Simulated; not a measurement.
# C3H4S: one molecule under many settings

Aim: run C3H4S under a spread of inputs, and see what each costs and gives.

Computed with an electronic-structure code, Gaussian basis. Level: the settings change from run to run.

### Step 1. The geometry

The geometry comes from an earlier relaxation with PBE0-D4 in a triple-zeta def2 set; it is a stationary point, not always the lowest conformer.

SMILES `CC#CS`, 8 atoms, charge 0, spin multiplicity 1.

Atoms are counted from 1 here; the program's logs count them from 0.

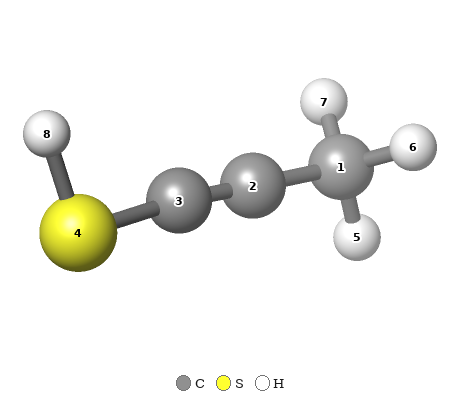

The structure; carbon grey, sulfur yellow, hydrogen white; atoms are numbered from 1 in the order of the file.

### Step 2. r2SCANh/def2-TZVPP

Set apart from the defaults: atoms shaken by 0.03 Å, density fitting with def2-universal-jkfit, D3(BJ) with three-body dispersion.

Contents of in.yaml:

```yaml
crystal:
  periodic: [false, false, false]
  atoms:
    - {symbol: C, position_ang: [0.122226, 1.450008, -0.500408]}
    - {symbol: C, position_ang: [0.168335, 0.056813, 0.019292]}
    - {symbol: C, position_ang: [0.099675, -1.119727, 0.484512]}
    - {symbol: S, position_ang: [0.254171, -2.608659, 1.125149]}
    - {symbol: H, position_ang: [1.194303, 1.775285, -0.589300]}
    - {symbol: H, position_ang: [-0.503839, 2.065019, 0.114026]}
    - {symbol: H, position_ang: [-0.375862, 1.435831, -1.459084]}
    - {symbol: H, position_ang: [-0.914752, -3.105116, 0.766872]}
basis:
  gaussian: {orbitals: def2-TZVPP, fitting: {mean_field: def2-universal-jkfit}}
hamiltonian: {xc: {name: r2SCANh}, dispersion: d3bjatm}
output: {forces: true}
```

Run with:

```sh
$ dft run in.yaml --threads 2 --pin off --events-out ev --progress --plain --max-ram 4352MiB
```

The program printed:

```text
Functional definition: r2SCANh
  name "r2SCANh"
  cite "Bursch, Neugebauer, Ehlert & Grimme, J. Chem. Phys. 156, 134105 (2022) doi:10.1063/5.0086040"
  cite "Furness, Kaplan, Ning, Perdew & Sun, J. Phys. Chem. Lett. 11, 8208 (2020) doi:10.1021/acs.jpclett.0c02405"
  cite "Furness, Kaplan, Ning, Perdew & Sun, J. Phys. Chem. Lett. 11, 9248 (2020) doi:10.1021/acs.jpclett.0c03077"
  parent r2scan
  parameter a = 0.1
  parameter k0 = 0.174
  parameter k1 = 0.065
  parameter a1 = 4.9479
  exchange = (1 - a)*r2scan_x(k0 = k0, k1 = k1, a1 = a1) + a*exact_x
  correlation = r2scan_c
425 factors; integrals over basis functions are off by at most 1.3e0 eV
mean field evaluation 1: about -13999.4386 eV, gradient 5.8e1 eV
mean field evaluation 2: about -13982.4343 eV, gradient 9.3e1 eV
mean field evaluation 4: about -14007.4501 eV, gradient 1.5e1 eV
mean field evaluation 8: about -14007.9943 eV, gradient 2.5e-1 eV
mean field evaluation 16: about -14007.9944 eV, gradient 4.4e-5 eV
mean field -14007.99437932 eV, -514.7842984803 hartree, gradient 4.4e-5 eV, S^2 0.000000; 0 other end points of the search recorded, 0 dependent functions left out
the calculation of the forces begins
reference -14007.99438920 eV, -514.7842988434 hartree; 19, 19 occupied and 172, 172 virtual orbitals, 425 factors
Total energy: -14008.03604428 eV, -514.7858296395 hartree
Atom 0 at     0.122226     1.450008    -0.500408 Å, force     1.118869    -1.775089     0.182939 eV/Å
Atom 1 at     0.168335     0.056813     0.019292 Å, force    -0.620615    -3.721018     1.569408 eV/Å
Atom 2 at     0.099675    -1.119727     0.484512 Å, force     0.230333     6.067629    -2.475212 eV/Å
Atom 3 at     0.254171    -2.608659     1.125149 Å, force     0.793541    -1.102167     0.815034 eV/Å
Atom 4 at     1.194303     1.775285    -0.589300 Å, force    -1.245424     0.208330     0.013233 eV/Å
Atom 5 at    -0.503839     2.065019     0.114026 Å, force     0.131109     0.572636     0.647772 eV/Å
Atom 6 at    -0.375862     1.435831    -1.459084 Å, force     0.241587     0.021584    -0.546352 eV/Å
Atom 7 at    -0.914752    -3.105116     0.766872 Å, force    -0.649400    -0.271906    -0.206823 eV/Å
Dipole moment:    -0.166108     0.183975    -0.146307 e Å
```

It took 4.2 s on 2 threads of Arm Neoverse V1, shared host; peak memory 0.39 GiB.

Largest force 6.557 eV/Å, dipole 1.38 D.

### Step 3. B3LYP5/aug-cc-pVTZ

Contents of in.yaml:

```yaml
crystal:
  periodic: [false, false, false]
  atoms:
    - {symbol: C, position_ang: [0.110725, 1.396827, -0.493582]}
    - {symbol: C, position_ang: [0.130102, 0.047778, 0.033047]}
    - {symbol: C, position_ang: [0.139233, -1.077637, 0.465526]}
    - {symbol: S, position_ang: [0.289805, -2.617844, 1.120359]}
    - {symbol: H, position_ang: [1.129089, 1.782470, -0.589422]}
    - {symbol: H, position_ang: [-0.447360, 2.075735, 0.156276]}
    - {symbol: H, position_ang: [-0.346274, 1.421415, -1.486221]}
    - {symbol: H, position_ang: [-0.913121, -3.085744, 0.738218]}
basis:
  gaussian: {orbitals: aug-cc-pVTZ}
hamiltonian: {xc: {name: B3LYP5}}
output: {forces: true}
```

Same command.

The program printed:

```text
Functional definition: B3LYP5
  name "B3LYP5"
  cite "Stephens, Devlin, Chabalowski & Frisch, J. Phys. Chem. 98, 11623 (1994) doi:10.1021/j100096a001"
  cite "Becke, Phys. Rev. A 38, 3098 (1988) doi:10.1103/PhysRevA.38.3098"
  cite "Lee, Yang & Parr, Phys. Rev. B 37, 785 (1988) doi:10.1103/PhysRevB.37.785"
  cite "Vosko, Wilk & Nusair, Can. J. Phys. 58, 1200 (1980) doi:10.1139/p80-159"
  parameter a0 = 0.2
  parameter ax = 0.72
  parameter ac = 0.81
  exchange = (1 - a0 - ax)*slater_x + ax*b88_x + a0*exact_x
  correlation = (1 - ac)*vwn5_c + ac*lyp_c
1193 factors; their error is unknown
mean field evaluation 1: about -13996.4322 eV, gradient 6.9e1 eV
mean field evaluation 2: about -13966.8206 eV, gradient 1.2e2 eV
mean field evaluation 4: about -14007.3611 eV, gradient 1.8e1 eV
mean field evaluation 8: about -14008.1115 eV, gradient 2.1e-1 eV
mean field evaluation 16: about -14008.1237 eV, gradient 1.8e-4 eV
mean field -14008.12368755 eV, -514.7890504700 hartree, gradient 4.9e-5 eV, S^2 0.000000; 0 other end points of the search recorded, 0 dependent functions left out
the calculation of the forces begins
reference -14008.12398956 eV, -514.7890615687 hartree; 19, 19 occupied and 261, 261 virtual orbitals, 1193 factors
Total energy: -14008.12398956 eV, -514.7890615687 hartree
Atom 0 at     0.110725     1.396827    -0.493582 Å, force     0.004454     0.163178    -0.067964 eV/Å
Atom 1 at     0.130102     0.047778     0.033047 Å, force     0.004947    -0.237031     0.096094 eV/Å
Atom 2 at     0.139233    -1.077637     0.465526 Å, force    -0.014642     0.487658    -0.195571 eV/Å
Atom 3 at     0.289805    -2.617844     1.120359 Å, force     0.085462    -0.371474     0.183393 eV/Å
Atom 4 at     1.129089     1.782470    -0.589422 Å, force    -0.041160     0.010290    -0.004714 eV/Å
Atom 5 at    -0.447360     2.075735     0.156276 Å, force     0.020434    -0.004473    -0.034270 eV/Å
Atom 6 at    -0.346274     1.421415    -1.486221 Å, force     0.014814     0.022685     0.031058 eV/Å
Atom 7 at    -0.913121    -3.085744     0.738218 Å, force    -0.074310    -0.070833    -0.008026 eV/Å
Dipole moment:    -0.142070     0.183390    -0.141862 e Å
```

Run time: 10 s. Hardware: 2 threads of Arm Neoverse V1, shared host; peak memory 0.77 GiB.

Largest force 0.526 eV/Å, dipole 1.31 D.

### Step 4. LC-wPBE/cc-pVTZ-DK

Set apart from the defaults: unrestricted orbitals.

Edit in.yaml of step 3 so:

```diff
@@ -12,4 +12,4 @@
 basis:
-  gaussian: {orbitals: aug-cc-pVTZ}
-hamiltonian: {xc: {name: B3LYP5}}
-output: {forces: true}
+  gaussian: {orbitals: cc-pVTZ-DK}
+magnetization: {spin_polarized: true, initial_magnetization: 0}
+hamiltonian: {xc: {name: LC-wPBE}}
```

The command is unchanged.

The program printed:

```text
Functional definition: LC-wPBE
  name "LC-wPBE"
  cite "Vydrov & Scuseria, J. Chem. Phys. 125, 234109 (2006) doi:10.1063/1.2409292"
  cite "Heyd & Scuseria, J. Chem. Phys. 120, 7274 (2004) doi:10.1063/1.1668634"
  cite "Ernzerhof & Perdew, J. Chem. Phys. 109, 3313 (1998) doi:10.1063/1.476928"
  cite "Perdew, Burke & Ernzerhof, Phys. Rev. Lett. 77, 3865 (1996) doi:10.1103/PhysRevLett.77.3865"
  parent pbe
  parameter omega = 0.4/bohr
  exchange = pbe_x_sr(omega) + exact_x_lr(omega)
  correlation = pbe_c
1005 factors; their error is unknown
305 factors; integrals over basis functions are off by at most 2.5e-5 eV
mean field evaluation 1: about -14033.5431 eV, gradient 2.6e1 eV
mean field evaluation 2: about -14035.0136 eV, gradient 1.9e1 eV
mean field evaluation 4: about -14036.7257 eV, gradient 1.9e0 eV
mean field evaluation 8: about -14036.7458 eV, gradient 8.9e-2 eV
mean field evaluation 16: about -14036.7175 eV, gradient 6.7e-5 eV
mean field -14036.71753210 eV, -515.8398548758 hartree, gradient 6.7e-5 eV, S^2 0.000000; 0 other end points of the search recorded, 0 dependent functions left out
reference -14036.71753210 eV, -515.8398548760 hartree; 19, 19 occupied and 161, 161 virtual orbitals, 1005 factors
Total energy: -14036.71753210 eV, -515.8398548760 hartree
Relativity: scalar
```

Run time: 4.2 s. Hardware: 2 threads of Arm Neoverse V1, shared host; peak memory 0.39 GiB.

⟨S²⟩ 0.000.

### Step 5. B3LYP/cc-pVTZ-DK

Set apart from the defaults: density fitting with def2-universal-jkfit, a point charge of 0.50 e beside it.

Edit in.yaml of step 4 so:

```diff
@@ -12,4 +12,3 @@
 basis:
-  gaussian: {orbitals: cc-pVTZ-DK}
-magnetization: {spin_polarized: true, initial_magnetization: 0}
-hamiltonian: {xc: {name: LC-wPBE}}
+  gaussian: {orbitals: cc-pVTZ-DK, fitting: {mean_field: def2-universal-jkfit}, point_charges: [{charge: 0.50, position_ang: [4.735, 0.663, 0.912]}]}
+hamiltonian: {xc: {name: B3LYP}}
```

Launched as before.

The program printed:

```text
Functional definition: B3LYP
  name "B3LYP"
  cite "Stephens, Devlin, Chabalowski & Frisch, J. Phys. Chem. 98, 11623 (1994) doi:10.1021/j100096a001"
  cite "Becke, Phys. Rev. A 38, 3098 (1988) doi:10.1103/PhysRevA.38.3098"
  cite "Lee, Yang & Parr, Phys. Rev. B 37, 785 (1988) doi:10.1103/PhysRevB.37.785"
  cite "Vosko, Wilk & Nusair, Can. J. Phys. 58, 1200 (1980) doi:10.1139/p80-159"
  parameter a0 = 0.2
  parameter ax = 0.72
  parameter ac = 0.81
  exchange = (1 - a0 - ax)*slater_x + ax*b88_x + a0*exact_x
  correlation = (1 - ac)*vwn_rpa_c + ac*lyp_c
425 factors; integrals over basis functions are off by at most 1.1e0 eV
mean field evaluation 1: about -14033.8722 eV, gradient 6.1e1 eV
mean field evaluation 2: about -14020.3760 eV, gradient 8.9e1 eV
mean field evaluation 4: about -14042.4729 eV, gradient 1.4e1 eV
mean field evaluation 8: about -14042.8732 eV, gradient 1.4e-1 eV
mean field -14042.87328045 eV, -516.0660744552 hartree, gradient 6.2e-5 eV, S^2 0.000000; 0 other end points of the search recorded, 0 dependent functions left out
reference -14042.87351989 eV, -516.0660832543 hartree; 19, 19 occupied and 161, 161 virtual orbitals, 425 factors
Total energy: -14042.87351989 eV, -516.0660832543 hartree
Relativity: scalar
```

Run time: 1.9 s. Hardware: 2 threads of Arm Neoverse V1, shared host; peak memory 0.39 GiB.

### Step 6. r2SCAN0/x2c-TZVPPall

Set apart from the defaults: coordinates scaled by 1.12, D3(BJ) with three-body dispersion, the search for lower states set to full.

Contents of in.yaml:

```yaml
crystal:
  periodic: [false, false, false]
  atoms:
    - {symbol: C, position_ang: [0.124012, 1.564446, -0.552811]}
    - {symbol: C, position_ang: [0.145714, 0.053511, 0.037012]}
    - {symbol: C, position_ang: [0.155941, -1.206953, 0.521389]}
    - {symbol: S, position_ang: [0.324582, -2.931985, 1.254802]}
    - {symbol: H, position_ang: [1.264580, 1.996366, -0.660153]}
    - {symbol: H, position_ang: [-0.501043, 2.324823, 0.175029]}
    - {symbol: H, position_ang: [-0.387826, 1.591985, -1.664568]}
    - {symbol: H, position_ang: [-1.022695, -3.456033, 0.826804]}
basis:
  gaussian: {orbitals: x2c-TZVPPall}
hamiltonian: {xc: {name: r2SCAN0}, dispersion: d3bjatm}
scf: {lower_state_search: full}
```

Launched as before.

The program printed:

```text
Functional definition: r2SCAN0
  name "r2SCAN0"
  cite "Bursch, Neugebauer, Ehlert & Grimme, J. Chem. Phys. 156, 134105 (2022) doi:10.1063/5.0086040"
  cite "Furness, Kaplan, Ning, Perdew & Sun, J. Phys. Chem. Lett. 11, 8208 (2020) doi:10.1021/acs.jpclett.0c02405"
  cite "Furness, Kaplan, Ning, Perdew & Sun, J. Phys. Chem. Lett. 11, 9248 (2020) doi:10.1021/acs.jpclett.0c03077"
  parent r2scan
  parameter a = 0.25
  parameter k0 = 0.174
  parameter k1 = 0.065
  parameter a1 = 4.9479
  exchange = (1 - a)*r2scan_x(k0 = k0, k1 = k1, a1 = a1) + a*exact_x
  correlation = r2scan_c
1083 factors; their error is unknown
mean field evaluation 1: about -14031.2595 eV, gradient 4.1e1 eV
mean field evaluation 2: about -14024.8491 eV, gradient 6.0e1 eV
mean field evaluation 4: about -14035.6879 eV, gradient 8.5e0 eV
mean field evaluation 8: about -14035.8579 eV, gradient 1.7e-1 eV
mean field evaluation 16: about -14035.8783 eV, gradient 9.8e-5 eV
mean field -14035.87832662 eV, -515.8090146431 hartree, gradient 4.7e-5 eV, S^2 0.000000; 0 other end points of the search recorded, 0 dependent functions left out
reference -14035.87833570 eV, -515.8090149770 hartree; 19, 19 occupied and 172, 172 virtual orbitals, 1083 factors
Total energy: -14035.92116777 eV, -515.8105890265 hartree
Relativity: scalar
```

Run time: 4.2 s. Hardware: 2 threads of Arm Neoverse V1, shared host; peak memory 0.39 GiB.

[end of part 1 of 2]
